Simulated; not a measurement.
# W_C in C (Fd-3m), charge +1

Wanted: the geometry of W_C at charge +1 in C (Fd-3m), and the states that it brings. We take a cell of 128 host atoms with 1 C taken out and 1 W put in.

Calculated with an electronic-structure code; plane-wave PAW DFT, PBEsol; relaxation and single points of a defect supercell at fixed charge in a uniform background.

## Step 1: Set-up

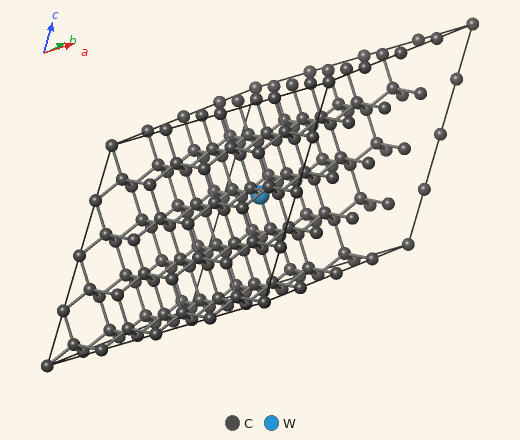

Start, viewed slightly off an axis; carbon dark grey, tungsten blue. Bonds to atoms that aren't drawn are left out. Some periodic images of atoms are drawn too.

The cell holds 128 atoms: 127 C and 1 W. Cell: a = 10.052 Å, b = 10.052 Å, c = 10.052 Å, α = 60.0°, β = 60.0°, γ = 60.0°. It derives from C (space group Fd-3m). Nearest the centre at fractional (0.500, 0.500, 0.500): W85 at 0.00 Å, C86 at 1.54 Å, C54 at 1.54 Å, C78 at 1.54 Å, C84 at 1.54 Å, C53 at 2.51 Å, C55 at 2.51 Å, C83 at 2.51 Å. The cell carries charge +1.

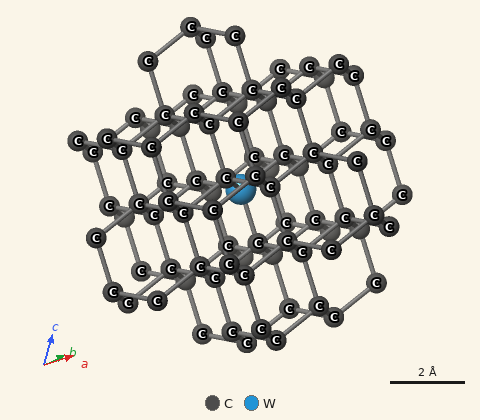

The atoms within 5 Å of the centre.

The host's dielectric constants go in as inputs: 5.87 for the electrons alone, 5.87 with the ions, from a response run on this crystal (DFPT, PBEsol) at that run's own cell.

The cell's shortest repeat is 10.1 Å.

Spin is on, and the cell's moment is fixed at 1 μB.

## Step 2: Relaxing the atoms, PBEsol

Random displacements of about 0.05 Å break the site symmetry at the start, so that the relaxation can reach a distorted minimum if there is one. Forces are taken at one point at (¼, ¼, ¼). The cell holds 1 electron fewer than the neutral one, with a uniform background that keeps it neutral on the whole. The electron count is odd, so at least one spin is unpaired; this run locks the moment at 1 μB.

File qp1_M1.relax/input.yaml:

```yaml
crystal:
  lattice:
    - [0.0, 1.77688093, 1.77688093]
    - [1.77688093, 0.0, 1.77688093]
    - [1.77688093, 1.77688093, 0.0]
  atoms:
    - { symbol: C, position: [0.0, 0.0, 0.0] }
    - { symbol: C, position: [0.25, 0.25, 0.25] }
  supercell: [4, 4, 4]
  defects: [{ substitution: { at: 84, symbol: W } }]
total_charge: 1
basis:
  ecutwfc: 420
  xc_grid: 2
hamiltonian:
  xc: pbesol
  pseudopotentials: { kind: paw, paw: { folder: soft_1 }, xc_functional: pbe }
kpoints:
  mp_grid: { grid: [1, 1, 1], shift: [0.25, 0.25, 0.25] }
magnetization:
  spin_polarized: true
  initial_magnetization: 1
  spin_locking: { lock_magnetization: hard }
scf:
  occupations: { method: fixed }
  max_iter: 100
output:
  forces: true
  charged_corrections: { epsilon: 5.87, static_epsilon: 5.87 }
relax:
  f_tol: 0.02
  max_steps: 80
  random_displacement: { amplitude: 0.05, seed: 2002 }
checkpoint:
  write: "../qp1_M1.relax.run"
  compress: false
  write_wavefunctions: true
  write_every: 100000
```

The run is started by

```sh
$ dft run input.yaml --threads 4 --pin off --max-ram 7536MiB --backend cpu --events-out ev --progress --plain --runs-dir out
```

Numbers of over 12 decimals in the logs are rounded to 6 here.

The log of the run:

```text
[... repeated set-up lines and file paths are left out, and long positions are rounded to six places ...]
Engine: dft, aarch64-unknown-linux-gnu
Pseudopotentials: kind: paw
Pseudopotential: C, paw, valence charge 4, recommended cutoff 420 eV (normal), soft_1/C.paw
Pseudopotential: W, paw, valence charge 14, recommended cutoff 420 eV (normal), soft_1/W.paw
Functional definition: PBEsol
  exchange = pbesol_x
  correlation = pbesol_c
Crystal: 128 atoms, lattice volume = 718.100 Å³
Basis set: ecut = 420 eV, 14163 PW (Γ), exchange–correlation on 144×144×144 points (8 copies of the dense FFT grid, shifted against one another)
Bands: 389, of which v1, the nominal top of the filled ones, is band 261 counted from 1 (260 counted from 0)
Symmetry: 1 space group operations
k-points: 1
Non-local potential: C, projectors of the file, l = 0: 2, l = 1: 2, l = 2: 1
Non-local potential: W, projectors of the file, l = 0: 3, l = 1: 2, l = 2: 2, l = 3: 1
PAW form: soft (Blöchl's): semilocal exchange-correlation on the pseudo side does not see the compensation charge
PAW frozen core: C, regenerated for the run's functional, and the local potential with it (the file was generated under x = pbe(κ = 0.804, μ = 0.219515), c = pbe(β = 0.066725))
PAW frozen core: W, regenerated for the run's functional, and the local potential with it (the file was generated under x = pbe(κ = 0.804, μ = 0.219515), c = pbe(β = 0.066725))
PAW one-centre angular grid: C, 110 points (default); XC on 64 Gauss nodes
PAW one-centre angular grid: W, 590 points (default); XC on 64 Gauss nodes
Initial density: superposition of atomic densities (chi_scale 0.1, normalization cell)
Starting moments: Σ|m| = 1 μB on 128 of 128 sites
Initial wavefunctions: pseudopotential atomic-orbital guess
Functional: x = pbesol(κ = 0.804, μ = 0.123457), c = pbesol(β = 0.046)
SCF iter   1: F=—  HF=-41601.549966 eV  |F-HF|=—  |Δ(HF+E_count)|=         —  Δρ=7.33e-2 (↑7.33e-2 ↓7.33e-2)  dr2=1.12e2  dr2_m=1.35e-1  M=1.000 μB ∫|m|=1.004 μB  β_m=0.30  ethr=3.10e-3  ⟨swp⟩=5.0  Hψ=2632  notcnv=0  defer=240
preconditioner: auto → Resta (q_TF=auto, 2.586 Å⁻¹)  ε∞=4.4  [insulator: Δε(μ)=0.094 eV  Ē_g=17.119 eV  n_scr=180 (ndim 8)  ℏωp=31.4 eV  f_vac=0.000  ε∞_Penn≈4.4]
spin=Collinear: Resta preconditioning applied to the charge; magnetization (m = ρ↑ − ρ↓) channel mixes plain (no charge-response kernel on spin).
SCF iter   2: F=—  HF=-41580.902736 eV  |F-HF|=—  |Δ(HF+E_count)|=    2.06e1  Δρ=5.26e-2 (↑5.25e-2 ↓5.26e-2)  dr2=5.72e1  dr2_m=7.43e-2  M=1.000 μB ∫|m|=1.013 μB  β_m=0.65  ethr=3.10e-3  ⟨swp⟩=3.0  Hψ=1321  notcnv=0  defer=247
SCF iter   3: F=—  HF=-41558.831535 eV  |F-HF|=—  |Δ(HF+E_count)|=    2.21e1  Δρ=1.13e-2 (↑1.13e-2 ↓4.71e-3)  dr2=1.03e0  dr2_m=1.62e-1  M=1.000 μB ∫|m|=1.100 μB  β_m=0.64  ethr=3.10e-3  ⟨swp⟩=3.0  Hψ=1069  notcnv=0  defer=251
SCF iter   4: F=—  HF=-41558.820361 eV  |F-HF|=—  |Δ(HF+E_count)|=   1.12e-2  Δρ=4.84e-3 (↑4.84e-3 ↓2.39e-3)  dr2=1.90e-1  dr2_m=2.63e-2  M=1.000 μB ∫|m|=1.103 μB  β_m=0.61  ethr=1.97e-4  ⟨swp⟩=3.0  Hψ=1322  notcnv=0  defer=253
SCF iter   5: F=—  HF=-41558.845291 eV  |F-HF|=—  |Δ(HF+E_count)|=   2.49e-2  Δρ=2.26e-3 (↑2.26e-3 ↓1.11e-3)  dr2=3.52e-2  dr2_m=6.27e-3  M=1.000 μB ∫|m|=1.114 μB  β_m=0.80  ethr=3.64e-5  ⟨swp⟩=3.0  Hψ=1060  notcnv=0  defer=253
SCF iter   6: F=—  HF=-41558.857730 eV  |F-HF|=—  |Δ(HF+E_count)|=   1.24e-2  Δρ=2.12e-3 (↑2.12e-3 ↓3.37e-4)  dr2=2.52e-2  dr2_m=6.95e-3  M=1.000 μB ∫|m|=1.112 μB  β_m=0.68  ethr=6.75e-6  ⟨swp⟩=3.0  Hψ=1061  notcnv=0  defer=253
SCF iter   7: F=—  HF=-41558.857855 eV  |F-HF|=—  |Δ(HF+E_count)|=   1.25e-4  Δρ=1.32e-3 (↑1.32e-3 ↓9.53e-5)  dr2=8.50e-3  dr2_m=2.83e-3  M=1.000 μB ∫|m|=1.120 μB  β_m=0.57  ethr=4.84e-6  ⟨swp⟩=2.5  Hψ=1059  notcnv=0  defer=253
SCF iter   8: F=—  HF=-41558.856903 eV  |F-HF|=—  |Δ(HF+E_count)|=   9.52e-4  Δρ=6.25e-4 (↑6.25e-4 ↓4.75e-5)  dr2=1.92e-3  dr2_m=6.41e-4  M=1.000 μB ∫|m|=1.120 μB  β_m=0.79  ethr=1.63e-6  ⟨swp⟩=1.5  Hψ=1038  notcnv=0  defer=249
SCF iter   9: F=—  HF=-41558.856854 eV  |F-HF|=—  |Δ(HF+E_count)|=   4.95e-5  Δρ=1.35e-4 (↑1.35e-4 ↓1.18e-5)  dr2=8.63e-5  dr2_m=3.16e-5  M=1.000 μB ∫|m|=1.120 μB  β_m=0.85  ethr=3.69e-7  ⟨swp⟩=2.0  Hψ=795  notcnv=0  defer=249
SCF iter  10: F=—  HF=-41558.856854 eV  |F-HF|=—  |Δ(HF+E_count)|=   2.25e-7  Δρ=4.51e-5 (↑4.51e-5 ↓3.87e-6)  dr2=9.68e-6  dr2_m=3.46e-6  M=1.000 μB ∫|m|=1.120 μB  β_m=0.82  ethr=1.92e-9  ⟨swp⟩=3.0  Hψ=2209  notcnv=0
SCF iter  11: F=—  HF=-41558.856854 eV  |F-HF|=—  |Δ(HF+E_count)|=   1.80e-7  Δρ=2.19e-5 (↑2.19e-5 ↓1.01e-6)  dr2=2.31e-6  dr2_m=8.05e-7  M=1.000 μB ∫|m|=1.120 μB  β_m=0.91  ethr=1.86e-9  ⟨swp⟩=3.0  Hψ=1590  notcnv=0
SCF iter  12: F=—  HF=-41558.856854 eV  |F-HF|=—  |Δ(HF+E_count)|=   6.56e-8  Δρ=6.50e-6 (↑6.50e-6 ↓4.56e-7)  dr2=2.04e-7  dr2_m=7.03e-8  M=1.000 μB ∫|m|=1.120 μB  β_m=0.96  ethr=4.43e-10  ⟨swp⟩=2.5  Hψ=1318  notcnv=0
SCF iter  13: F=-41558.856854 eV  HF=-41558.856854 eV  |F-HF|=1.52e-9  |Δ(HF+E_count)|=   7.25e-9  Δρ=6.28e-7 (↑6.28e-7 ↓1.60e-7)  dr2=2.68e-9  dr2_m=6.54e-10  M=1.000 μB ∫|m|=1.120 μB  ethr=3.92e-11  ⟨swp⟩=2.0  Hψ=1300  notcnv=0
SCF 1 converged in 13 iterations: F = -41558.856854 eV  dr2 = 2.68e-9
  greatest PAW one-centre occupation: 1.001 electrons in one spin orbital (limit 2), on the W atom at site 84 (counted from 0), in its partial waves of l = 1
relax step   1: F+E_penalty+E_count = -41558.85685381 eV  Δ(F+E_penalty+E_count) = +0.000e0 eV  max|allowed force component| = 2.142e1 eV/Å  Δτ_max = 0.0000 Å  (13 SCF iters, dr2 threshold 1.00e-5 eV, accepted)
[... the SCF cycles and remarks between the steps are left out from here to the last step ...]
relax step   2: F+E_penalty+E_count = -41577.32379223 eV  Δ(F+E_penalty+E_count) = -1.847e1 eV  max|allowed force component| = 6.758e0 eV/Å  Δτ_max = 0.1949 Å  (7 SCF iters, dr2 threshold 1.00e-4 eV, accepted)
relax step   3: F+E_penalty+E_count = -41581.99507395 eV  Δ(F+E_penalty+E_count) = -4.671e0 eV  max|allowed force component| = 6.661e-1 eV/Å  Δτ_max = 0.1784 Å  (6 SCF iters, dr2 threshold 1.00e-4 eV, accepted)
relax step   4: F+E_penalty+E_count = -41581.39833082 eV  Δ(F+E_penalty+E_count) = +5.967e-1 eV  max|allowed force component| = 2.554e0 eV/Å  Δτ_max = 0.2000 Å  (7 SCF iters, dr2 threshold 2.77e-5 eV, rejected (line search))
relax step   5: F+E_penalty+E_count = -41582.04547763 eV  Δ(F+E_penalty+E_count) = -5.040e-2 eV  max|allowed force component| = 8.682e-2 eV/Å  Δτ_max = 0.0366 Å  (8 SCF iters, accepted)
relax step   6: F+E_penalty+E_count = -41582.04670538 eV  Δ(F+E_penalty+E_count) = -1.228e-3 eV  max|allowed force component| = 8.544e-2 eV/Å  Δτ_max = 0.0040 Å  (5 SCF iters, dr2 threshold 4.71e-7 eV, accepted)
relax step   7: F+E_penalty+E_count = -41582.02720230 eV  Δ(F+E_penalty+E_count) = +1.950e-2 eV  max|allowed force component| = 3.495e-1 eV/Å  Δτ_max = 0.0600 Å  (7 SCF iters, dr2 threshold 4.56e-7 eV, rejected (line search))
relax step   8: F+E_penalty+E_count = -41582.04757350 eV  Δ(F+E_penalty+E_count) = -8.681e-4 eV  max|allowed force component| = 2.492e-2 eV/Å  Δτ_max = 0.0130 Å  (8 SCF iters, accepted)
SCF iter   1: F=—  HF=-41582.048341 eV  |F-HF|=—  |Δ(HF+E_count)|=         —  Δρ=6.79e-5 (↑6.79e-5 ↓6.07e-5)  dr2=4.39e-5  dr2_m=7.58e-6  M=1.000 μB ∫|m|=1.133 μB  β_m=0.30  ethr=1.26e-7  ⟨swp⟩=4.5  Hψ=1470  notcnv=0  defer=253
SCF iter   2: F=—  HF=-41582.047630 eV  |F-HF|=—  |Δ(HF+E_count)|=   7.11e-4  Δρ=4.46e-5 (↑4.46e-5 ↓4.27e-5)  dr2=1.76e-5  dr2_m=3.49e-6  M=1.000 μB ∫|m|=1.133 μB  β_m=0.57  ethr=8.42e-9  ⟨swp⟩=2.0  Hψ=1062  notcnv=0  defer=248
SCF iter   3: F=—  HF=-41582.047629 eV  |F-HF|=—  |Δ(HF+E_count)|=   1.45e-6  Δρ=7.18e-6 (↑7.18e-6 ↓7.04e-6)  dr2=3.34e-7  dr2_m=1.18e-7  M=1.000 μB ∫|m|=1.133 μB  β_m=0.66  ethr=3.39e-9  ⟨swp⟩=2.5  Hψ=1052  notcnv=0  defer=248
iter 4 did not close the SCF: its close was put off for a magnetic moment that had not settled (scf_convergence_deferred on its scf_iter line)
SCF iter   4: F=-41582.047629 eV  HF=-41582.047629 eV  |F-HF|=1.47e-9  |Δ(HF+E_count)|=   8.18e-8  Δρ=9.52e-7 (↑9.31e-7 ↓9.52e-7)  dr2=8.83e-9  dr2_m=1.86e-9  M=1.000 μB ∫|m|=1.133 μB  β_m=0.75  ethr=1.92e-11  ⟨swp⟩=4.0  Hψ=1924  notcnv=0
SCF iter   5: F=-41582.047629 eV  HF=-41582.047629 eV  |F-HF|=8.00e-11  |Δ(HF+E_count)|=   3.48e-9  Δρ=2.76e-7 (↑2.76e-7 ↓2.27e-7)  dr2=6.92e-10  dr2_m=1.31e-10  M=1.000 μB ∫|m|=1.133 μB  ethr=1.69e-12  ⟨swp⟩=1.0  Hψ=1838  notcnv=0
SCF 9 converged in 5 iterations: F = -41582.047629 eV  dr2 = 6.92e-10
relax step   9: F+E_penalty+E_count = -41582.04762871 eV  Δ(F+E_penalty+E_count) = -5.521e-5 eV  max|allowed force component| = 1.400e-2 eV/Å  Δτ_max = 0.0015 Å  (5 SCF iters, accepted)
NSCF: frozen V_eff on 1 k-points
the band table was solved once a step of the walk had ended and its energy, with any forces and stress, was formed, with the checks that follow a solve (3606 applications of the Hamiltonian). They found nothing against the state; [...]
SCF converged after 5 iterations
Magnetization: 1.0000 μB (261.0000 up, 260.0000 down)
Absolute magnetization: 1.1342 μB (∫|ρ↑−ρ↓|, with the PAW one-centre terms)
Spin contamination: 0.0036 ħ² per cell (⟨S²⟩ above its minimum at these occupations)
Per-site moments (μB) at R_I (Å): [(-2.556868975244584e-6, 0.633979), (-2.7260967633845822e-5, 0.633733), (3.766518405686365e-5, 0.633530), [... 125 left out ...]
Free energy (F): -41582.047629 eV
Harris-Foulkes:  -41582.047629 eV  (|F-HF|=8.00e-11)
Internal energy: -41582.047629 eV  (E = F + TS)
E sigma→0 (E₀):  -41582.047629 eV
Fermi energy:    14.607880 (↑ 14.607880, ↓ 13.694556) eV
--- Per-component energies (eV) ---
  E_band       = 2253.807043
  E_kinetic    = 11908.064433
  E_local      = -7723.482438  (includes V_loc(G=0)·N_el)
  E_nonlocal   = 2901.159265
  E_hartree    = 2019.556010
  E_xc         = -6298.850448
  E_vxc        = -7705.544038  (∫ρ·V_xc dr)
  E_paw        = -20660.374195  (= ΣΔE_a)
  E_vpaw       = -1165.504892  (= ΣTr[D̂ρ^β])
  E_aug_tail   = 0.002745  (compensation charges beyond the density's cutoff)
  E_ewald      = -23731.024621
  E_core_change = 2.901620  (= ΣΔE_core)
  E_smearing   = -0.000000  (= −TS)
  E_closure    = 0.000000  (closes the sum)
  E_deformation_potential = 22.309703  (in the stress; not in F)
  Σ components = -41582.047629   (vs F -41582.047629, Δ=0.00e0)
--- Forces (eV/Å), atoms counted from 1 ---
  atom   1  C     -0.00004710     0.00021336     0.00006559
  atom   2  C      0.00012516    -0.00008536     0.00002945
  [... 50 atoms left out ...]
  atom  53  C      0.00292908     0.00016339    -0.00017813
  atom  54  C     -0.00824171     0.00827263     0.00535577
  atom  55  C     -0.00056771     0.00046456     0.00171783
  [... 5 atoms left out ...]
  atom  61  C      0.00024682     0.00113932     0.00076554
  [... 16 atoms left out ...]
  atom  78  C      0.00493536     0.00986924    -0.00289428
  atom  79  C      0.00176495    -0.00076389     0.00173563
  [... 4 atoms left out ...]
  atom  84  C     -0.00278355    -0.00555937    -0.00137814
  atom  85  W     -0.00672730    -0.00668133    -0.00583432
  atom  86  C      0.00667018     0.00248543    -0.01399611
  atom  87  C      0.00148035     0.00267675     0.00573391
  [... 41 atoms left out ...]
  max |Σ_I F_I| component: 6.05e-6 eV/Å
--- Charged-cell corrections in eV (Makov–Payne, q = +1.000 e, ε = 5.870) ---
  F (periodic)     = -41582.047629  (uncorrected; the corrections below are reported, never added to it)
  E_corr1          = +0.395605  (monopole, q²α_M/2εL)
  F Makov-Payne    = -41581.652024  (F + E_corr1; no measured alignment; for a localised charge, not one spread in a band: unchecked)
  no potential alignment in this run, which stands beside a crystal: run the host's input off dft write-host-input, and read the two finished runs by dft place-levels (neither reads a slab, a wire or a sheet, whose cell leaves a vacuum)
--- Band table (eV) ---
  k-point 0 ↑: bands = ["-59.3381", "-24.3304", "-24.1781", "-23.9942", [... 381 left out ...] "24.7868", "24.8084", "24.8088", "24.8625"]
  k-point 0 ↓: bands = ["-59.0210", "-24.1624", "-23.6318", "-23.4433", [... 381 left out ...] "24.7921", "24.8152", "24.8196", "24.8665"]
--- Relaxed structure (9 steps of the walk, 7 accepted, 0 SCFs on fresh bases) ---
  F+E_penalty+E_count = -41582.04762871 eV   max|allowed force component| = 1.400e-2 eV/Å
  atoms:
    - { symbol: C, position: [0.000281, 0.000283, 0.000279] }
    - { symbol: C, position: [0.062675, 0.062672, 0.063017] }
    [... 50 atoms left out ...]
    - { symbol: C, position: [0.241011, 0.500889, 0.502692] }
    - { symbol: C, position: [0.270536, 0.576866, 0.578222] }
    - { symbol: C, position: [0.241840, 0.500753, 0.757007] }
    [... 5 atoms left out ...]
    - { symbol: C, position: [0.243906, 0.755758, 0.500813] }
    [... 16 atoms left out ...]
    - { symbol: C, position: [0.576803, 0.270660, 0.578135] }
    - { symbol: C, position: [0.500748, 0.241869, 0.756964] }
    [... 4 atoms left out ...]
    - { symbol: C, position: [0.579647, 0.579632, 0.273217] }
    - { symbol: W, position: [0.495671, 0.495798, 0.497694] }
    - { symbol: C, position: [0.574950, 0.574938, 0.568957] }
    - { symbol: C, position: [0.500382, 0.500390, 0.752762] }
    [... 41 atoms left out ...]
```

The job ended after 4.2 min (4 threads of Arm Neoverse V2, shared host; peak memory 3.3 GiB).

Relaxation path:

```csv
step,energy less that of the first step (eV),largest force component (eV/Å)
1,0.0000,21.4218
2,-18.4669,6.7578
3,-23.1382,0.6661
4,-22.5415,2.5538
5,-23.1886,0.0868
6,-23.1899,0.0854
7,-23.1703,0.3495
8,-23.1907,0.0249
9,-23.1908,0.0140
```

Relaxation steps 4, 7 were tried and not accepted.

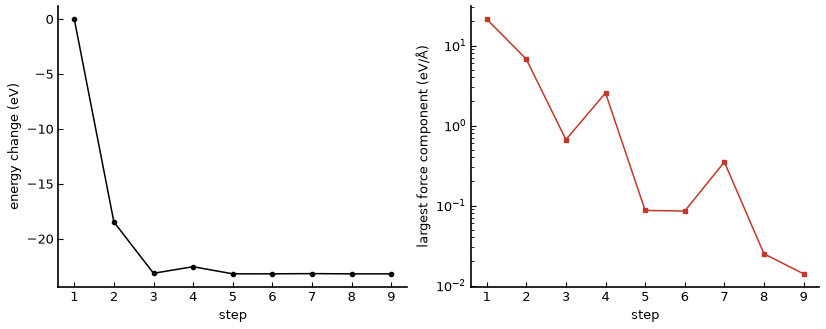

Energy and largest force along the relaxation.

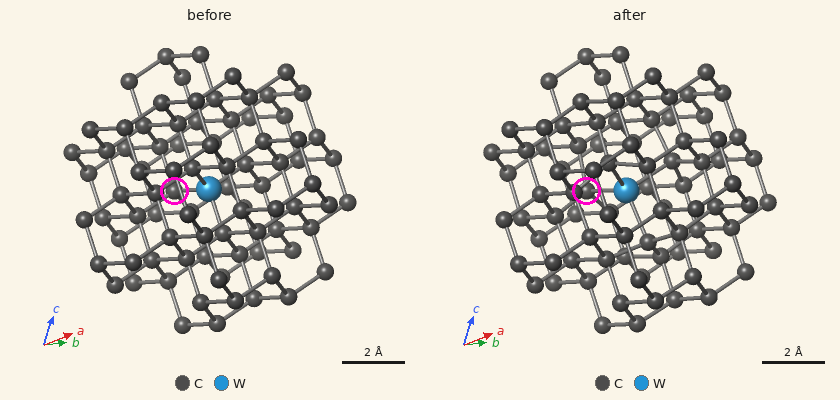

Before and after: the atoms that start within 5 Å of the centre. C54, which moves most, is ringed if it is among them.

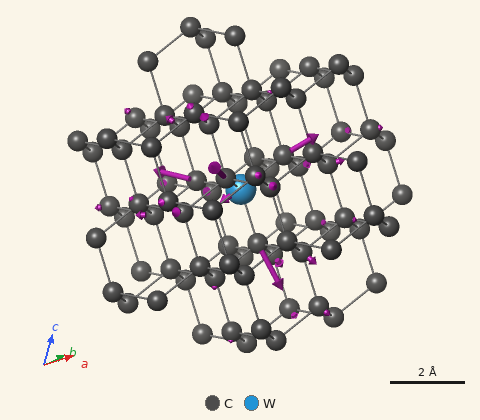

Displacements in the relaxation from the typed sites near the centre, exaggerated, the mean shift taken out; the longest in the cell stands for 0.35 Å.

The atoms that moved most (Å, from the sites as typed, ahead of the random displacement, the mean shift of all atoms taken out):

```csv
atom,dx,dy,dz,length
C54,0.210,-0.190,-0.200,0.347
C78,-0.190,0.209,-0.199,0.346
C84,-0.161,-0.161,0.240,0.331
C86,0.131,0.131,0.173,0.253
W85,-0.050,-0.051,-0.064,0.096
C77,-0.049,0.022,-0.061,0.081
C91,-0.001,-0.046,0.066,0.081
C115,-0.046,-0.001,0.066,0.081
```

The largest force component ends at 0.0140 eV/Å, within the tolerance of 0.02 eV/Å. The energy fell by 23.19 eV, counted from the randomly displaced start.

Neighbours of W85 at the end:

```csv
atom,distance (Å)
C84,1.849
C54,1.850
C78,1.850
C86,1.886
C83,2.472
C53,2.510
C77,2.511
C61,2.573
C109,2.574
C55,2.580
C79,2.581
C91,2.604
C115,2.605
C87,2.611
```

[end of part 1 of 2]

[Logs are printed without paths, hosts, clocks, repeated set-up lines and the standing remarks that a program may print on its own settings, such as how far it seeks lower states.]

[Hosts, paths, dates, database ids (printed as entryN), source tags and the programs' standing remarks are cut or masked in the printed files.]

[A defect's name tells the site on which it was built; relaxed atoms can leave that site.]

[For some hosts the program warned that the k-mesh of the response run may be too coarse for force constants and the static dielectric constant; such warnings are not shown here.]
